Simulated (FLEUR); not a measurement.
**Collinear magnetic orders of HoSb with FLEUR**

Aim: find out whether HoSb carries moments, and which collinear order costs least.

Method: PBE with U = 6 eV on Ho f; all-electron FLAPW, Dirac cores, scalar-relativistic bands, in FLEUR MaX-R8.1.

## (1) Set-up

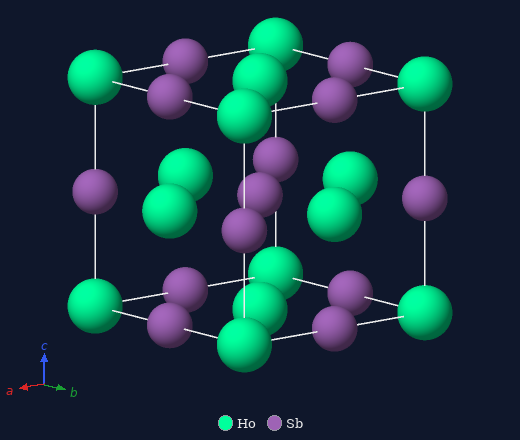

The starting structure, seen from a free direction (holmium green, antimony purple). This picture shows the conventional cell, with its axes. Some periodic images of atoms are drawn too.

Structure file:

```
Ho Sb
1.0
     0.00000    3.06500    3.06500
     3.06500    0.00000    3.06500
     3.06500    3.06500    0.00000
Ho Sb
1 1
Direct
  0.00000 0.00000 0.00000
  0.50000 0.50000 0.50000
```

## (2) Start 1: ferro +

The parallel start comes first: it shows whether parallel moments hold. A Hubbard U acts on the open shell, since semilocal functionals spread its electrons too much.

The file n_mmp_mat seeds the f occupations with whole cubic orbitals by Hund's first rule, so that the U acts from the first pass. inpgen writes inp.xml from crystal.txt; cutoffs, mixing, functional, smearing and local orbitals are then set in the file. The k list default-1 (kpts.xml, not shown) is a Γ-centred 10×10×10 mesh; where the ranks do not divide the number of points, some are split in two of half the weight.

File inp.xml:

```
<?xml version="1.0" encoding="UTF-8" standalone="no"?>
<fleurInput fleurInputVersion="0.39">
   <comment>
      HoSb
   </comment>
   <calculationSetup>
      <cutoffs Kmax="3.6" Gmax="10.8" GmaxXC="10.8" numbands="0"/>
      <scfLoop itmax="120" minDistance="0.0001" maxIterBroyd="15" imix="Anderson" alpha="0.05" precondParam="0.0" spinf="2.0" sdNocoIR="T"/>
      <coreElectrons ctail="T" frcor="F" kcrel="0" coretail_lmax="0"/>
      <xcFunctional name="pbe" relativisticCorrections="F"/>
      <magnetism jspins="2"/>
      <soc l_soc="F" theta="0.0" phi="0.0" spav="F"/>
      <expertModes spex="0" secvar="F"/>
      <geometryOptimization l_f="F" forcealpha="1.0" forcemix="BFGS" epsdisp="0.00001" epsforce="0.00001"/>
      <ldaU l_linMix="F" mixParam="0.05" spinf="1.0"/>
   </calculationSetup>
   <cell>
      <bzIntegration valenceElectrons="36.0" mode="hist" fermiSmearingEnergy="0.0055124">
         <kPointListSelection listName="default-1"/>
         <xi:include xmlns:xi="http://www.w3.org/2001/XInclude" href="kpts.xml"> </xi:include>
      </bzIntegration>
      <xi:include xmlns:xi="http://www.w3.org/2001/XInclude" href="sym.xml"> </xi:include>
      <bulkLattice scale="1.0">
         <bravaisMatrix>
            <row-1>    0.0000000000000000     5.7920105718989996     5.7920105718989996</row-1>
            <row-2>    5.7920105718989996     0.0000000000000000     5.7920105718989996</row-2>
            <row-3>    5.7920105718989996     5.7920105718989996     0.0000000000000000</row-3>
         </bravaisMatrix>
      </bulkLattice>
   </cell>
   <atomSpecies>
      <species name="Holmium (H4.000" element="Ho" atomicNumber="67">
         <mtSphere radius="2.8" gridPoints="925" logIncrement="0.014"/>
         <atomicCutoffs lmax="10" lnonsphr="8"/>
         <electronConfig flipSpins="F">
            <coreConfig>(1s1/2) (2s1/2) (2p1/2) (2p3/2) (3s1/2) (3p1/2) (3p3/2) (4s1/2) (3d3/2) (3d5/2) (4p1/2) (4p3/2) (4d3/2) (4d5/2)</coreConfig>
            <valenceConfig>(5s1/2) (5p1/2) (5p3/2) (6s1/2) (4f5/2) (4f7/2)</valenceConfig>
            <stateOccupation state="(4f5/2)" spinUp="3.0" spinDown="1.7142857142857"/>
            <stateOccupation state="(4f7/2)" spinUp="4.0" spinDown="2.2857142857143"/>
         </electronConfig>
         <energyParameters s="6" p="6" d="5" f="4"/>
         <ldaU l="3" U="6.0" J="0.0" l_amf="F"/>
         <lo type="SCLO" l="0" n="5" eDeriv="0"/>
         <lo type="SCLO" l="1" n="5" eDeriv="0"/>
      </species>
      <species name="Antimony (Sb)" element="Sb" atomicNumber="51">
         <mtSphere radius="2.8" gridPoints="925" logIncrement="0.014"/>
         <atomicCutoffs lmax="10" lnonsphr="8"/>
         <electronConfig flipSpins="F">
            <coreConfig>(1s1/2) (2s1/2) (2p1/2) (2p3/2) (3s1/2) (3p1/2) (3p3/2) (4s1/2) (3d3/2) (3d5/2) (4p1/2) (4p3/2)</coreConfig>
            <valenceConfig>(5s1/2) (4d3/2) (4d5/2) (5p1/2) (5p3/2)</valenceConfig>
            <stateOccupation state="(5p1/2)" spinUp="0.500000" spinDown="0.500000"/>
            <stateOccupation state="(5p3/2)" spinUp="1.000000" spinDown="1.000000"/>
         </electronConfig>
         <energyParameters s="5" p="5" d="5" f="4"/>
         <lo type="SCLO" l="2" n="4" eDeriv="0"/>
      </species>
   </atomSpecies>
   <atomGroups>
      <atomGroup species="Holmium (H4.000">
         <relPos label="                   1">.0000000000 .0000000000 .0000000000</relPos>
         <force calculate="T" relaxXYZ="TTT"/>
      </atomGroup>
      <atomGroup species="Antimony (Sb)">
         <relPos label="                   2">1.000/2.000 1.000/2.000 1.000/2.000</relPos>
         <force calculate="T" relaxXYZ="TTT"/>
      </atomGroup>
   </atomGroups>
   <output dos="F" band="F" slice="F">
      <bandDOS minEnergy="-.5*Htr" maxEnergy="0.5*Htr" sigma="0.015" storeEVData="T"/>
      <plotting iplot="0" polar="F">
         <plot TwoD="T" vec1="  1.0  0.0  0.0" vec2="  0.0  1.0  0.0" vec3="  0.0  0.0  1.0" zero="  0.0  0.0  0.0" file="plot"/>
      </plotting>
      <moessbauerParams electricFieldGradient="F" isomerShift="F" coreHyperfine="F" valenceHyperfine="F"/>
   </output>
</fleurInput>
```

File crystal.txt:

```
HoSb
&input film=F cartesian=F /
0.00000000000  3.06500000000  3.06500000000
3.06500000000  0.00000000000  3.06500000000
3.06500000000  3.06500000000  0.00000000000
1.8897261246
1.0 1.0 1.0

2
67 0.00000000000  0.00000000000  0.00000000000 : 4.000
51 0.50000000000  0.50000000000  0.50000000000

&kpt div1=10 div2=10 div3=10 gamma=T /
```

Run with:

```console
> OMP_NUM_THREADS=1 inpgen -f crystal.txt > inpgen.log  # inp.xml is then edited as shown
> OMP_NUM_THREADS=1 mpirun -n 4 fleur_MPI > fleur.log
```

Log:

```text
Welcome to FLEUR        (www.flapw.de)
      MaX-Release 8.1          (www.max-centre.eu)

 ========== k-point set info ==========
 Selected k-point list: default-1
 k-point list type: mesh
 0 x 0 x 0
 Number of k points: 48

 ------------Calculation Setup---------------------------
 Number of MPI-tasks      :            4
 Number of PE/node        :            4
 Number of OMP-threads    :            1
 k-points in parallel     :            4
 pe's per k-point         :            1
 No of k-point loops      :           12
 Eigenvalue solver        :       lapack
 Number of basis functions:          351
 Approximate size of matrices (H+S) per k-point:         0.002 GB
 --------------------------------------------------------
 Iteration:     1   Distance:      46.58444255 me/bohr^3
 Iteration:     2   Distance:      43.27446203 me/bohr^3
 Iteration:     3   Distance:      40.67262254 me/bohr^3
 Iteration:     4   Distance:      93.78523770 me/bohr^3
 Iteration:     5   Distance:      26.75786063 me/bohr^3
 Iteration:     6   Distance:      41.14308895 me/bohr^3
 Iteration:     7   Distance:      35.65111537 me/bohr^3
 Iteration:     8   Distance:       2.75560165 me/bohr^3
 Iteration:     9   Distance:       3.44328921 me/bohr^3
 Iteration:    10   Distance:       3.45450247 me/bohr^3
 Iteration:    11   Distance:       3.20896861 me/bohr^3
 Iteration:    12   Distance:       3.00493507 me/bohr^3
 Iteration:    13   Distance:       2.22187219 me/bohr^3
 Iteration:    14   Distance:       2.18574230 me/bohr^3
 Iteration:    15   Distance:       1.85432504 me/bohr^3
 Iteration:    16   Distance:       1.77439572 me/bohr^3
 Iteration:    17   Distance:       1.08415015 me/bohr^3
 Iteration:    18   Distance:       1.12622272 me/bohr^3
 Iteration:    19   Distance:       0.16637070 me/bohr^3
 Iteration:    20   Distance:       0.08361970 me/bohr^3
 Iteration:    21   Distance:       0.08356330 me/bohr^3
 Iteration:    22   Distance:       0.02483379 me/bohr^3
 Iteration:    23   Distance:       0.00828262 me/bohr^3
 Iteration:    24   Distance:       0.01037916 me/bohr^3
 Iteration:    25   Distance:       0.00075245 me/bohr^3
 Iteration:    26   Distance:       0.00012264 me/bohr^3
 Iteration:    27   Distance:       0.00013419 me/bohr^3
 Iteration:    28   Distance:       0.00000487 me/bohr^3

 ********************************************************************
 Run finished successfully
 Stop message:
   all done
 ********************************************************************

--- out.xml (last complete iteration) ---
<iteration numberForCurrentRun="   28" overallNumber="   28">
         [... left out ...]
         <bandgap value="0.0000612830" units="eV"/>
         <sumValenceSingleParticleEnergies value="-13.0089192838" units="Htr"/>
         <FermiEnergy value="0.2800795205" units="Htr"/>
         <valenceDensity>
            <mtCharges spin="1">
               <mtCharge atomType="1" total="11.5467184" s="1.0945691" p="3.0272092" d="0.4366266" f="6.9857256"/>
               <mtCharge atomType="2" total="6.9011495" s="0.7311946" p="1.1524837" d="5.0089562" f="0.0063325"/>
            </mtCharges>
            <mtCharges spin="2">
               <mtCharge atomType="1" total="7.5359079" s="1.0897639" p="3.0178757" d="0.3845143" f="3.0411279"/>
               <mtCharge atomType="2" total="6.9336693" s="0.7345829" p="1.1849719" d="5.0063610" f="0.0058095"/>
            </mtCharges>
            <spinDependentCharge spin="1" total="19.9967657" interstitial="1.5488978" mtSpheres="18.4478679"/>
            <spinDependentCharge spin="2" total="16.0032343" interstitial="1.5336571" mtSpheres="14.4695772"/>
            <totalCharge value="36.0000000000"/>
         </valenceDensity>
         [... left out ...]
         <allElectronCharges>
            <spinDependentCharge spin="1" total="60.9967657" interstitial="1.5490376" mtSpheres="59.4477281"/>
            <spinDependentCharge spin="2" total="57.0032343" interstitial="1.5337973" mtSpheres="55.4694370"/>
            <totalCharge value="117.9999999815"/>
         </allElectronCharges>
         <magneticMomentsInMTSpheres units="muBohr">
            <globalMagMoment atomType="1" vec="0.00000   0.00000   4.01081"/>
            <localMagMoment atomType="1" vec="0.00000   0.00000   4.01081"/>
            <globalMagMoment atomType="2" vec="0.00000   0.00000  -0.03252"/>
            <localMagMoment atomType="2" vec="0.00000   0.00000  -0.03252"/>
         </magneticMomentsInMTSpheres>
         <moessbauerParams unitsHFF="kG" unitsIS="e/bohr^3" unitsEFG="Htr/bohr^2">
         </moessbauerParams>
         <totalEnergy value="   -19112.2672034310" units="Htr">
            <sumOfEigenvalues value="   -11678.5626488809">
               <coreElectrons value="-11665.5537295971"/>
               <valenceElectrons value="-13.0089192838"/>
            </sumOfEigenvalues>
            <densityCoulombPotentialIntegral value="-31838.0817027700"/>
            <densityEffectivePotentialIntegral value="-32416.4326002864"/>
            <chargeDenXCDenIntegral value="-442.6415711075"/>
            <FockExchangeEnergyValence value="0.0000000000"/>
            <FockExchangeEnergyCore value="0.0000000000"/>
            <atomTypeDependentContributions atomType="1">
               <electronNucleiInteractionDifferentMTs value="15574.6752835799"/>
               <MadelungTerm value="-30.5592877378"/>
            </atomTypeDependentContributions>
            <atomTypeDependentContributions atomType="2">
               <electronNucleiInteractionDifferentMTs value="7866.4159761184"/>
               <MadelungTerm value="-17.9008061193"/>
            </atomTypeDependentContributions>
            <dftUCorrection value="-1.0966212114"/>
            <tkbTimesEntropy value="0.0010647881"/>
            <freeEnergy value="-19112.2682682190"/>
            <extrapolationTo0K value="-19112.2677358250"/>
         </totalEnergy>
         <ldaUDensityMatrix>
            <densityMatrixFor spin="1" atomType="1" uIndex="1" l="3" U="6.00000000" J="0.00000000">
               (+0.99840,+0.00000) (+0.00000,+0.00000) (+0.00000,+0.00000) (+0.00000,+0.00000) (+0.00099,+0.00000) (+0.00000,+0.00000) (+0.00000,+0.00000)
               (+0.00000,+0.00000) (+0.99700,+0.00000) (+0.00000,+0.00000) (+0.00000,+0.00000) (+0.00000,+0.00000) (+0.00012,+0.00000) (+0.00000,+0.00000)
               (+0.00000,+0.00000) (+0.00000,+0.00000) (+0.99789,+0.00000) (+0.00000,+0.00000) (+0.00000,+0.00000) (+0.00000,+0.00000) (+0.00099,+0.00000)
               (+0.00000,+0.00000) (+0.00000,+0.00000) (+0.00000,+0.00000) (+0.99916,+0.00000) (+0.00000,+0.00000) (+0.00000,+0.00000) (+0.00000,+0.00000)
               (+0.00099,+0.00000) (+0.00000,+0.00000) (+0.00000,+0.00000) (+0.00000,+0.00000) (+0.99789,+0.00000) (+0.00000,+0.00000) (+0.00000,+0.00000)
               (+0.00000,+0.00000) (+0.00012,+0.00000) (+0.00000,+0.00000) (+0.00000,+0.00000) (+0.00000,+0.00000) (+0.99700,+0.00000) (+0.00000,+0.00000)
               (+0.00000,+0.00000) (+0.00000,+0.00000) (+0.00099,+0.00000) (+0.00000,+0.00000) (+0.00000,+0.00000) (+0.00000,+0.00000) (+0.99840,+0.00000)
            </densityMatrixFor>
            <densityMatrixFor spin="2" atomType="1" uIndex="1" l="3" U="6.00000000" J="0.00000000">
               (+0.38451,+0.00000) (+0.00000,+0.00000) (+0.00000,+0.00000) (+0.00000,+0.00000) (-0.47345,+0.00000) (+0.00000,+0.00000) (+0.00000,+0.00000)
               (+0.00000,+0.00000) (+0.49817,+0.00000) (+0.00000,+0.00000) (+0.00000,+0.00000) (+0.00000,+0.00000) (+0.49755,+0.00000) (+0.00000,+0.00000)
               (+0.00000,+0.00000) (+0.00000,+0.00000) (+0.62900,+0.00000) (+0.00000,+0.00000) (+0.00000,+0.00000) (+0.00000,+0.00000) (-0.47345,+0.00000)
               (+0.00000,+0.00000) (+0.00000,+0.00000) (+0.00000,+0.00000) (+0.01777,+0.00000) (+0.00000,+0.00000) (+0.00000,+0.00000) (+0.00000,+0.00000)
               (-0.47345,+0.00000) (+0.00000,+0.00000) (+0.00000,+0.00000) (+0.00000,+0.00000) (+0.62900,+0.00000) (+0.00000,+0.00000) (+0.00000,+0.00000)
               (+0.00000,+0.00000) (+0.49755,+0.00000) (+0.00000,+0.00000) (+0.00000,+0.00000) (+0.00000,+0.00000) (+0.49817,+0.00000) (+0.00000,+0.00000)
               (+0.00000,+0.00000) (+0.00000,+0.00000) (-0.47345,+0.00000) (+0.00000,+0.00000) (+0.00000,+0.00000) (+0.00000,+0.00000) (+0.38451,+0.00000)
            </densityMatrixFor>
         </ldaUDensityMatrix>
         <ldaUDensityMatrixConvergence>
            <distance spin="1" distance="0.000000"/>
            <distance spin="2" distance="0.000000"/>
         </ldaUDensityMatrixConvergence>
         <densityConvergence units="me/bohr^3">
            <chargeDensity spin="1" distance="0.0000026197"/>
            <chargeDensity spin="2" distance="0.0000029045"/>
            <overallChargeDensity distance="0.0000026233"/>
            <spinDensity distance="0.0000048699"/>
         </densityConvergence>
      </iteration>
```

It took 69 s on 4 MPI ranks of Arm Neoverse N1, shared host; peak memory 0.25 GiB; 4.6 min of CPU time.

Spin moment in the muffin-tin sphere by atom:

| atom | spin moment in the muffin-tin sphere (μB) |
| --- | --- |
| Ho1 | 4.01 |
| Sb2 | -0.03 |

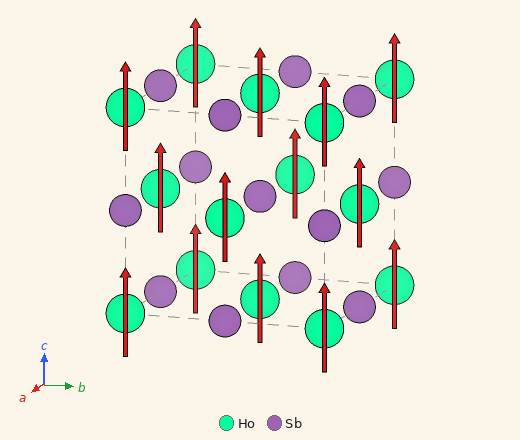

Spin moment in the muffin-tin sphere as arrows, the longest 4.01 μB. Up and down stand for the sign. Arrows give size and sign along the axis of quantisation, drawn up and down the page. Some periodic images of atoms are drawn too.

This step gave:

```yaml
free_energy: -520071.3139 eV
program_s_band_gap_on_this_mesh_in_a_metal_only_a_level_spacing: 6.13e-5 eV
magnetization: 3.994 μB
final_state: ferromagnetic
```

After 28 cycles the largest moment stands at 4.01 μB.

[end of part 1 of 3]

[Logs and program files are shortened in this print: banners, set-up blocks, solver, clock and traceback lines can be left out without a mark of their own.]

[Logs are printed without paths, hosts, clocks, repeated set-up lines and the standing remarks that a program may print on its own settings, such as how far it seeks lower states.]

[Hosts, paths, dates, database ids (printed as entryN), source tags and the programs' standing remarks are cut or masked in the printed files.]

[Where a cell is said to come from a database of computed structures, the database is the Materials Project.]
